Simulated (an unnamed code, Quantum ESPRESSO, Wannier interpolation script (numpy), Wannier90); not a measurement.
# NbW: Hall conductivities by two programs, part 2 of 2

The same cell of NbW goes through two programs. Which numbers are robust?

unnamed code, and Quantum ESPRESSO with Wannier90; PBE, plane waves, spinors with spin–orbit coupling; Wannier interpolation.

So far. Step 4 (Berry-phase sums): On the meshes from coarse to fine the spin Hall component z:xy at 100 K reads -616, -616 and -609 (hbar/e) S/cm. The last step changes it by about 1 %, so at the Fermi energy the sum has settled for this model. Step 5 (The state with spin–orbit coupling, Quantum ESPRESSO): The run, held to time reversal, converged; its Fermi energy lies at 19.84 eV on this program's zero.

## 9. Sums over the zone

Level of this step: Wannier interpolation of PBE plane-wave DFT on spinors with spin-orbit coupling, PseudoDojo norm-conserving fully relativistic potentials; rigid bands, intrinsic parts (Wannier interpolation script (numpy)).

The same sums are made on Wannier90's model.

A script takes Wannier90's subspace and gauge as they are, with no iterations of its own, and reads the exact spin matrices. Pairs of states closer than 0.02 eV are damped in the spin and orbital sums (the key broadening serves the optics alone). Meshes are rounded to multiples of the Wannier mesh, and the results are averaged over the point group, which imposes its zeros and equalities. 

berry.in

```
seed = w
model = wannier90
reduce_mesh = true
fermi_energy = 19.83975
temperature = 100
threads = 4
electrons = 11
meshes = 25 25 15  50 50 30  80 80 48
outer_window = 12.05 60.29
frozen_window = 12.05 22.84
broadening = 0.2
```

Launch:

```bash
python berry.py berry.in
```

The program printed:

```text
Wannier interpolation of Berry-phase quantities

 bands 74, functions 36, k-points 75 (5 5 3), neighbours 8
 states in the outer window: 68 to 72; frozen: 10 to 18
 subspace: Omega_I = 34.0138 A^2 [...]; least singular value of the projections 3.81e-02; [...]; share on the trial orbitals 0.9568
 total spread 40.3507 A^2
   n      centre (A)                     spread (A^2)
   1    0.0000   -0.7488   -0.6010     1.1052
   2   -0.8924    0.0000   -0.0001     1.1858
   3    0.0000    0.7496    0.6010     1.1074
   4    0.0000   -0.7486   -0.6007     1.1035
   5   -0.8922    0.0000   -0.0001     1.1875
   6    0.8926    0.0000    0.0001     1.1845
[...]
sums are averaged over 16 operations of the point group (8 with time reversal)
 Fermi level of the model for 11 electrons at 100 K: 19.8237 eV (-16 meV from the typed one)
 model ready after 9 s

 anomalous Hall conductivity at the Fermi level (S/cm)
   mesh            T = 0: yz          zx          xy    |  T: yz          zx          xy       seconds   points summed
   25   25   15          0.0         0.0         0.0  |         0.0         0.0         0.0       9.5      9375
   50   50   30          0.0         0.0         0.0  |         0.0         0.0         0.0      11.0     13950
   80   80   48          0.0         0.0         0.0  |         0.0         0.0         0.0      37.2     49275
 mesh 25 25 15: spin Hall z:xy x:yz y:zx    -642.9    -603.3    -699.9; orbital    4612.1    4854.6    4643.2; Nernst   0.000   0.000   0.000
 mesh 50 50 30: spin Hall z:xy x:yz y:zx    -610.5    -600.9    -688.4; orbital    4632.3    4859.5    4643.5; Nernst   0.000   0.000   0.000
 mesh 80 80 48: spin Hall z:xy x:yz y:zx    -601.6    -594.2    -676.8; orbital    4624.6    4852.0    4645.1; Nernst   0.000   0.000   0.000
 largest part removed by the averaging on the shifted mesh 25 25 15 (noise of model and mesh): ahc 25, shc 56, ohc 30

 at the Fermi level, T = 100 K: states below 10.999, density of states 1.112 /eV a cell
[...]
plasma energies xx yy zz (eV):    7.555    7.431    7.514
[...]
spin Hall conductivity ((hbar/e) S/cm); rows current, columns field
   x         0.0        0.0        0.0
             0.0        0.0     -594.2
             0.0      548.1        0.0
   y         0.0        0.0      862.8
             0.0        0.0        0.0
          -676.8        0.0        0.0
   z         0.0     -601.6        0.0
           732.3        0.0        0.0
             0.0        0.0        0.0
 orbital (atom-centred) Hall conductivity ((hbar/e) S/cm); rows current, columns field
   x         0.0        0.0        0.0
             0.0        0.0     4852.0
             0.0    -4703.0        0.0
   y         0.0        0.0    -4385.2
             0.0        0.0        0.0
          4645.1        0.0        0.0
   z         0.0     4624.6        0.0
         -4721.1        0.0        0.0
             0.0        0.0        0.0
[...]
done after 67 s
```

It took 67 s on 4 threads of Arm Neoverse V2, shared host; peak memory 0.45 GiB; 4.3 min of CPU time.

The model follows the run's bands within 1.5 eV of the Fermi energy to 30 meV r.m.s. and 138 meV at worst, inside the 50 and 400 meV that were set as limits.

On the meshes from coarse to fine the spin Hall component z:xy at 100 K reads -643, -610 and -602 (hbar/e) S/cm. The last step changes it by about 1 %, so at the Fermi energy the sum has settled for this model.

## 10. Side by side

Potentials: PAW in the unnamed code, norm-conserving in Quantum ESPRESSO. Cutoffs 420 and 952.4 eV, self-consistent meshes 8×8×5 and 8×8×5, smearing 0.05 and 0.05 eV.

```
                                              quantity  unnamed  Quantum ESPRESSO
                spin Hall conductivity ((hbar/e) S/cm)     -609              -602
miss along the path near the Fermi energy, r.m.s. (eV)  0.02857            0.0297
```

The runs together, line z:xy. The spin Hall conductivity, z:xy by shift of the Fermi energy, zero at the neutral filling; values in (hbar/e) S/cm:

```
shift of the Fermi energy (eV)  unnamed  Quantum ESPRESSO
                          -1.4    -927             -1003
                          -1.2   -1159             -1030
                          -1.0    -442              -453
                          -0.8    -147              -156
                          -0.6    -452              -445
                          -0.4    -365              -360
                          -0.2    -487              -475
                           0.0    -609              -602
                           0.2    -794              -758
                           0.4    -572              -524
                           0.6    -518              -527
                           0.8    -529              -529
                           1.0    -416              -437
                           1.2    -268              -295
                           1.4     246               191
```

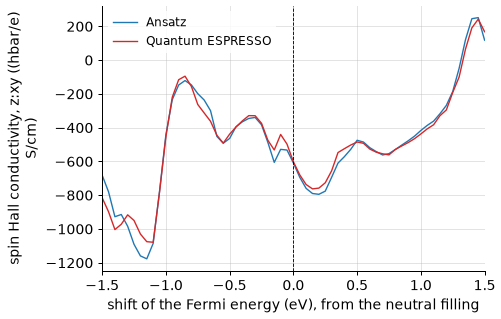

Spin Hall conductivity, z:xy against shift of the Fermi energy.

## 11. A check by hand

The volume an atom is 16.91 Å³, and its cube root, d = 2.57 Å, serves as a length scale. One conductance quantum over that length gives (e²/h)/d = 3.874×10⁻⁵ S / 2.57×10⁻⁸ cm = 1507 S/cm. The computed -602 (ħ/e) × S/cm is -0.40 of that. For a sample with a resistivity of 50 μΩ cm (σ = 2×10⁴ S/cm, a value assumed for the example) the spin Hall angle, θ = (2e/ħ) σ_s/σ, would be 2 × -602/20000 = -6.0 %; authors who leave out the factor 2 quote half of that.

## 12. What came out

```json
{
  "spin Hall conductivity, the unnamed code": "-609 (hbar/e) S/cm",
  "spin Hall conductivity, Quantum ESPRESSO": "-602 (hbar/e) S/cm"
}
```

What this shows: The spin Hall conductivities, -609 and -602, differ by 1.1 % of the larger. Along the transition series the intrinsic spin Hall conductivity tends to be negative up to about seven s and d electrons an atom and positive beyond, following the sign of L·S. This crystal has 5.5, and its sign follows the trend. Over the scan the two curves (z:xy) lie furthest apart at a shift of -1.25 eV (-1091 against -950), which is 12 % of the larger curve's peak. Both models are summed by one script on like meshes, so this tests the states and the Wannier functions, not the sum. The spin operators differ too: projected for the unnamed code, exact for Quantum ESPRESSO. postw90, at 0 K, on coarse meshes and at the typed Fermi energy, gives a spin Hall component z:xy of -583 on 20×20×12; sums at 0 K on such meshes scatter, so these are rough checks. The orbital Hall values in the logs, 4229 and 4625, rest on different operators (the key l_leaves_out is set in one alone) and can't be compared. Only the intrinsic part is computed; wherever there are carriers, scattering adds side-jump and skew parts of either sign. The cell comes from a database of computed structures and need not be a phase that has been made.

[Logs and program files are shortened in this print: banners, set-up blocks, solver, clock and traceback lines can be left out without a mark of their own.]

[Logs are printed without paths, hosts, clocks, repeated set-up lines and the standing remarks that a program may print on its own settings, such as how far it seeks lower states.]

[Hosts, paths, dates, database ids (printed as entryN), source tags and the programs' standing remarks are cut or masked in the printed files.]

[Where a cell is said to come from a database of computed structures, the database is the Materials Project.]

[Lattice constants of own cells that a recipe calls measured were typed without a cited source.]

[This study's Quantum ESPRESSO runs used version 7.5.]
